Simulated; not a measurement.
# CH5BOS: geometry relaxation (part 1 of 2)

CH5BOS, computed with RKS PBE0-D4/def2-TZVP.

The geometry is a transition state displaced along its imaginary mode. The reaction was set up to form O2–H5 and to break B1–O2 and S4–H5 (atoms counted from 1 in the order of the input); sticks are drawn by distance alone. Figures and captions count atoms from 1; the log counts them from 0 in places.

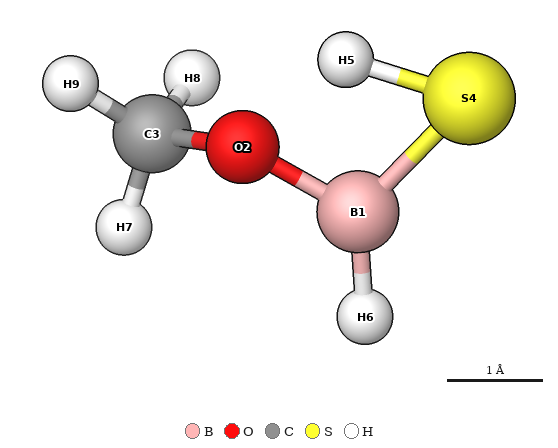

Figure 1. The input geometry (ball-and-stick view, seen at a tilt; atoms are numbered from 1 in the order of the input). Bond lengths as drawn: B–H 1.19 Å, B–O 1.40 Å, B–S 1.77 Å, C–H 1.09 to 1.10 Å, C–O 1.41 Å and H–S 1.36 Å.

### Input
```yaml
crystal:
  periodic: [false, false, false]
  atoms:
    - {symbol: B, position_ang: [-0.990810, -0.706910, 0.427695]}
    - {symbol: O, position_ang: [-0.351670, 0.263553, -0.357986]}
    - {symbol: C, position_ang: [1.034698, 0.259117, -0.601588]}
    - {symbol: S, position_ang: [-1.892318, 0.288771, 1.575001]}
    - {symbol: H, position_ang: [-1.108367, 0.971175, 0.693777]}
    - {symbol: H, position_ang: [-0.852605, -1.880420, 0.260619]}
    - {symbol: H, position_ang: [1.319807, -0.684998, -1.062577]}
    - {symbol: H, position_ang: [1.584355, 0.400311, 0.337007]}
    - {symbol: H, position_ang: [1.256811, 1.089301, -1.272048]}
basis:
  gaussian: {orbitals: def2-TZVP}
hamiltonian: {xc: pbe0, dispersion: d4}
relax: {f_tol: 0.005, max_steps: 200}
```

Machine: 4 threads of Arm Neoverse V1, 23 GiB of memory available, shared host.

Run as:
```bash
dft run in.yaml --threads 4 --pin off --events-out ev --progress --plain --max-ram 9574MiB
```

### The program's output
```
Functional definition: PBE0
  name "PBE0"
  cite "Adamo & Barone, J. Chem. Phys. 110, 6158 (1999) doi:10.1063/1.478522"
  cite "Perdew, Burke & Ernzerhof, Phys. Rev. Lett. 77, 3865 (1996) doi:10.1103/PhysRevLett.77.3865"
  parent pbe
  parameter a = 0.25
  parameter kappa = 0.804
  parameter beta = 0.06672455060314922
  exchange = (1 - a)*pbe_x(kappa = kappa, mu = beta*pi^2/3) + a*exact_x
  correlation = pbe_c(beta = beta)
991 factors; their error is unknown
mean field evaluation 1: about -14666.1862 eV, gradient 4.8e1 eV
mean field evaluation 2: about -14659.5659 eV, gradient 7.5e1 eV
mean field evaluation 4: about -14670.9631 eV, gradient 2.7e0 eV
mean field evaluation 8: about -14670.9810 eV, gradient 3.8e-2 eV
mean field evaluation 16: about -14671.0019 eV, gradient 2.6e-5 eV
mean field -14671.00185114 eV, -539.1493736672 hartree, gradient 2.6e-5 eV, S^2 0.000000; 0 other end points of the search recorded, 0 dependent functions left out
the calculation of the forces begins
reference -14671.00187989 eV, -539.1493747239 hartree; 20, 20 occupied and 140, 140 virtual orbitals, 991 factors
relax step   1: F+E_penalty+E_count = -14671.13179479 eV  Δ(F+E_penalty+E_count) = +0.000e0 eV  max|allowed force component| = 1.922e0 eV/Å  Δτ_max = 0.0000 Å  (27 SCF iters, accepted)
these checks for a lower state are left out or cut short: starts, cluster_reference, orbital_swaps, neighbouring_geometries, increment
991 factors; their error is unknown
mean field -14671.39643652 eV, -539.1638744126 hartree, gradient 2.4e-5 eV, S^2 0.000000; 0 other end points of the search recorded, 0 dependent functions left out
[... from here on the field's lines of each further geometry are left out, up to the last ...]
relax step   2: F+E_penalty+E_count = -14671.52418900 eV  Δ(F+E_penalty+E_count) = -3.924e-1 eV  max|allowed force component| = 1.208e0 eV/Å  Δτ_max = 0.1694 Å  (30 SCF iters, accepted)
relax step   3: F+E_penalty+E_count = -14671.85699633 eV  Δ(F+E_penalty+E_count) = -3.328e-1 eV  max|allowed force component| = 1.278e0 eV/Å  Δτ_max = 0.1946 Å  (31 SCF iters, accepted)
relax step   4: F+E_penalty+E_count = -14672.11139446 eV  Δ(F+E_penalty+E_count) = -2.544e-1 eV  max|allowed force component| = 1.053e0 eV/Å  Δτ_max = 0.1949 Å  (31 SCF iters, accepted)
relax step   5: F+E_penalty+E_count = -14672.28796605 eV  Δ(F+E_penalty+E_count) = -1.766e-1 eV  max|allowed force component| = 8.424e-1 eV/Å  Δτ_max = 0.1999 Å  (29 SCF iters, accepted)
relax step   6: F+E_penalty+E_count = -14672.44531811 eV  Δ(F+E_penalty+E_count) = -1.574e-1 eV  max|allowed force component| = 5.675e-1 eV/Å  Δτ_max = 0.1997 Å  (29 SCF iters, accepted)
relax step   7: F+E_penalty+E_count = -14672.53925199 eV  Δ(F+E_penalty+E_count) = -9.393e-2 eV  max|allowed force component| = 3.251e-1 eV/Å  Δτ_max = 0.1999 Å  (29 SCF iters, accepted)
relax step   8: F+E_penalty+E_count = -14672.56476897 eV  Δ(F+E_penalty+E_count) = -2.552e-2 eV  max|allowed force component| = 3.878e-1 eV/Å  Δτ_max = 0.2000 Å  (35 SCF iters, accepted)
relax step   9: F+E_penalty+E_count = -14672.56271169 eV  Δ(F+E_penalty+E_count) = +2.057e-3 eV  max|allowed force component| = 3.703e-1 eV/Å  Δτ_max = 0.1461 Å  (29 SCF iters, rejected (line search))
relax step  10: F+E_penalty+E_count = -14672.57512393 eV  Δ(F+E_penalty+E_count) = -1.035e-2 eV  max|allowed force component| = 9.539e-2 eV/Å  Δτ_max = 0.0730 Å  (29 SCF iters, accepted)
relax step  11: F+E_penalty+E_count = -14672.57062259 eV  Δ(F+E_penalty+E_count) = +4.501e-3 eV  max|allowed force component| = 1.961e-1 eV/Å  Δτ_max = 0.0470 Å  (30 SCF iters, rejected (line search))
relax step  12: F+E_penalty+E_count = -14672.57594745 eV  Δ(F+E_penalty+E_count) = -8.235e-4 eV  max|allowed force component| = 3.898e-2 eV/Å  Δτ_max = 0.0235 Å  (30 SCF iters, accepted)
relax step  13: F+E_penalty+E_count = -14672.57657388 eV  Δ(F+E_penalty+E_count) = -6.264e-4 eV  max|allowed force component| = 3.128e-2 eV/Å  Δτ_max = 0.0488 Å  (30 SCF iters, accepted)
relax step  14: F+E_penalty+E_count = -14672.57618625 eV  Δ(F+E_penalty+E_count) = +3.876e-4 eV  max|allowed force component| = 1.012e-1 eV/Å  Δτ_max = 0.0211 Å  (30 SCF iters, rejected (line search))
relax step  15: F+E_penalty+E_count = -14672.57673548 eV  Δ(F+E_penalty+E_count) = -1.616e-4 eV  max|allowed force component| = 7.595e-3 eV/Å  Δτ_max = 0.0105 Å  (31 SCF iters, accepted)
relax step  16: F+E_penalty+E_count = -14672.57680519 eV  Δ(F+E_penalty+E_count) = -6.971e-5 eV  max|allowed force component| = 6.723e-3 eV/Å  Δτ_max = 0.0196 Å  (30 SCF iters, accepted)
the calculation of the forces begins
reference -14672.45501431 eV, -539.2027764289 hartree; 20, 20 occupied and 140, 140 virtual orbitals, 991 factors
relax step  17: F+E_penalty+E_count = -14672.57680838 eV  Δ(F+E_penalty+E_count) = -3.191e-6 eV  max|allowed force component| = 3.882e-3 eV/Å  Δτ_max = 0.0036 Å  (31 SCF iters, accepted)
```

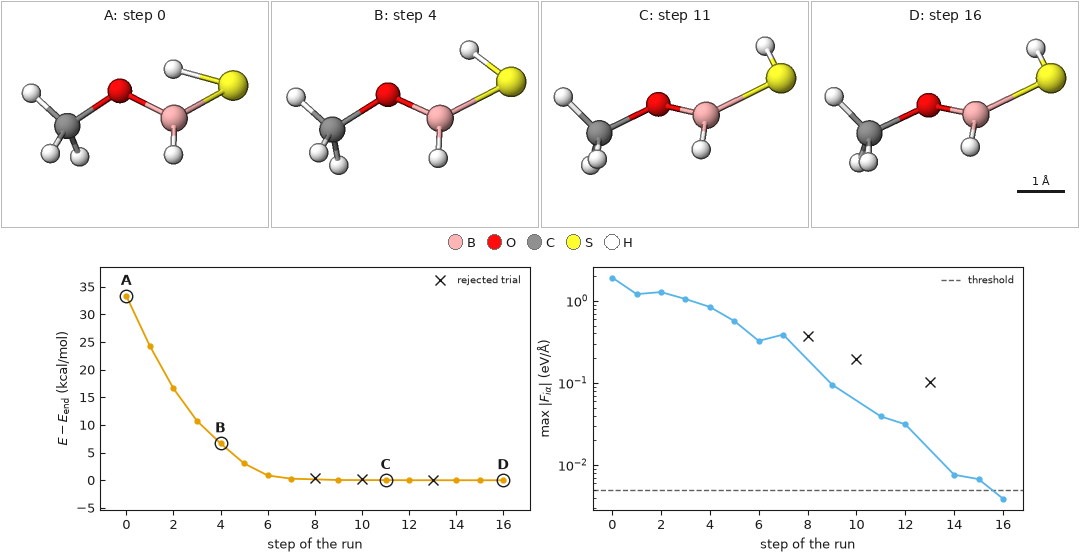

Figure 2. Frames of the relaxation (ball-and-stick view, seen at a tilt) above the curves, on which the letters mark them (the first geometry is step 0 here and step 1 in the log).

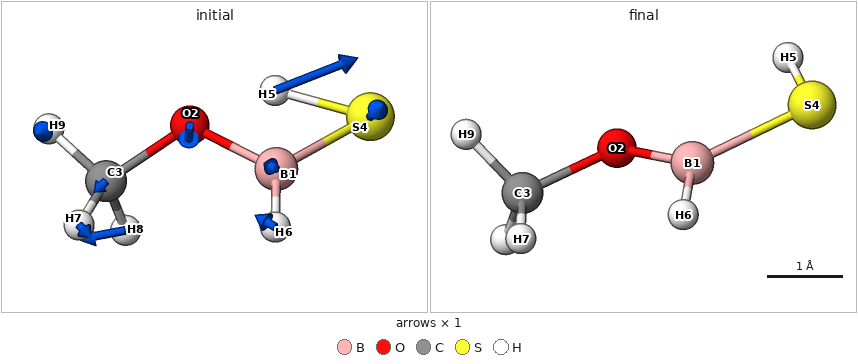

Figure 3. Before (left) and after (right) the relaxation, at one scale (ball-and-stick view, seen at a tilt). The blue arrows give the displacements, at true length. After 16 geometry steps the energy has fallen by 33.3 kcal/mol. The largest force component goes from 1.9 to 0.0039 eV/Å. The line search rejected the trial steps at points 8, 10, 13 (counted from 0) and went back. The atom that moves furthest after the best rigid fit is H5 (1.24 Å). By element the largest moves are H 1.24 Å, O 0.62 Å, S 0.60 Å, B 0.28 Å, C 0.23 Å. Among the contacts that change: B1–O2 1.403 → 1.345 Å, B1–S4 1.766 → 1.802 Å, S4–H5 1.363 → 1.344 Å, O2–C3 1.408 → 1.414 Å. Among the angles that change: B1–S4–H5 64.4° → 96.4°, O2–B1–S4 101.9° → 120.8°, S4–B1–H6 134.8° → 117.2°. (Atoms are counted from 1 in the order of the input.)

```
991 factors; their error is unknown
mean field -14672.45498548 eV, -539.2027753694 hartree, gradient 1.5e-5 eV, S^2 0.000000; 1 other end points of the search recorded, 0 dependent functions left out
the calculation of the forces begins
reference -14672.45501431 eV, -539.2027764289 hartree; 20, 20 occupied and 140, 140 virtual orbitals, 991 factors
Total energy: -14672.57683721 eV, -539.2072533377 hartree
Atom 0 at    -0.852970    -0.456684     0.375048 Å, force    -0.002601     0.002082    -0.001394 eV/Å
Atom 1 at     0.072374     0.466680     0.059872 Å, force     0.001604    -0.001078     0.000235 eV/Å
Atom 2 at     1.241333     0.130667    -0.660831 Å, force    -0.000426     0.001372    -0.001800 eV/Å
Atom 3 at    -2.334660    -0.002388     1.294297 Å, force     0.001725    -0.003882     0.000531 eV/Å
Atom 4 at    -2.042083     1.304232     1.415150 Å, force    -0.000144     0.002751    -0.000606 eV/Å
Atom 5 at    -0.734173    -1.607784     0.061395 Å, force    -0.000389    -0.000639     0.000416 eV/Å
Atom 6 at     1.267352    -0.934606    -0.905018 Å, force    -0.000486     0.000931     0.000404 eV/Å
Atom 7 at     2.114481     0.385287    -0.056939 Å, force     0.000651     0.000087    -0.000328 eV/Å
Atom 8 at     1.268248     0.714497    -1.583074 Å, force     0.000065    -0.001624     0.002543 eV/Å
Dipole moment:     0.385895     0.068735    -0.198927 e Å
```

### Trajectory as extended XYZ (Å, eV, eV/Å), 17 frames, from step=1 to step=17
```
9
Properties=species:S:1:pos:R:3:forces:R:3 step=1 energy=-14671.13179
B    -0.9908   -0.7069    0.4277    0.1747  -0.0903  -0.2868
O    -0.3517    0.2636   -0.3580    0.9503  -0.7628  -1.1393
C     1.0347    0.2591   -0.6016    0.0739  -0.1623  -0.1966
S    -1.8923    0.2888    1.5750   -1.0192  -0.7533   1.0044
H    -1.1084    0.9712    0.6938   -0.5148   1.9218   0.7329
H    -0.8526   -1.8804    0.2606    0.0239   0.0465   0.0914
H     1.3198   -0.6850   -1.0626    0.2640  -0.0893  -0.0802
H     1.5844    0.4003    0.3370    0.0032  -0.0420  -0.0859
H     1.2568    1.0893   -1.2720    0.0440  -0.0682  -0.0399
9
Properties=species:S:1:pos:R:3:forces:R:3 step=2 energy=-14671.52419
B    -0.9736   -0.6752    0.4425    0.2315   0.2477  -0.5890
O    -0.3228    0.2975   -0.3320    0.6903  -0.8060  -0.1850
C     1.0607    0.2359   -0.6297   -0.0498  -0.1287  -0.0744
S    -2.0349    0.2212    1.5634    0.3146  -0.0148  -0.3309
H    -1.2124    1.0577    0.7956   -1.2078   0.8256   1.1975
H    -0.7832   -1.8420    0.2792    0.0235  -0.0014   0.1449
H     1.3239   -0.7113   -1.1052    0.0317  -0.0558  -0.0288
H     1.6477    0.3556    0.2887   -0.0203  -0.0296  -0.0894
H     1.2945    1.0605   -1.3026   -0.0136  -0.0370  -0.0448
9
Properties=species:S:1:pos:R:3:forces:R:3 step=3 energy=-14671.85700
B    -0.9695   -0.6658    0.4120    0.5883   0.5234  -0.4421
O    -0.2892    0.2967   -0.3320    0.1170  -0.7303   0.1790
C     1.0860    0.2144   -0.6468   -0.1657  -0.0742  -0.0495
S    -2.0660    0.1723    1.5617    0.6332   0.5351  -0.7960
H    -1.3347    1.1743    0.8923   -1.2783  -0.0835   1.2101
H    -0.7508   -1.8342    0.2889   -0.0603   0.0052   0.0748
H     1.3379   -0.7358   -1.1220    0.0438  -0.0619  -0.0284
H     1.6752    0.3382    0.2677    0.0650  -0.0499  -0.0833
H     1.3109    1.0398   -1.3218    0.0570  -0.0639  -0.0645
```

The PBE0-D4/def2-TZVP run behind this (9 atoms in its input) took 36 s of wall time on 4 threads of Arm Neoverse V1. The machine was shared with other jobs. The program was a development build.
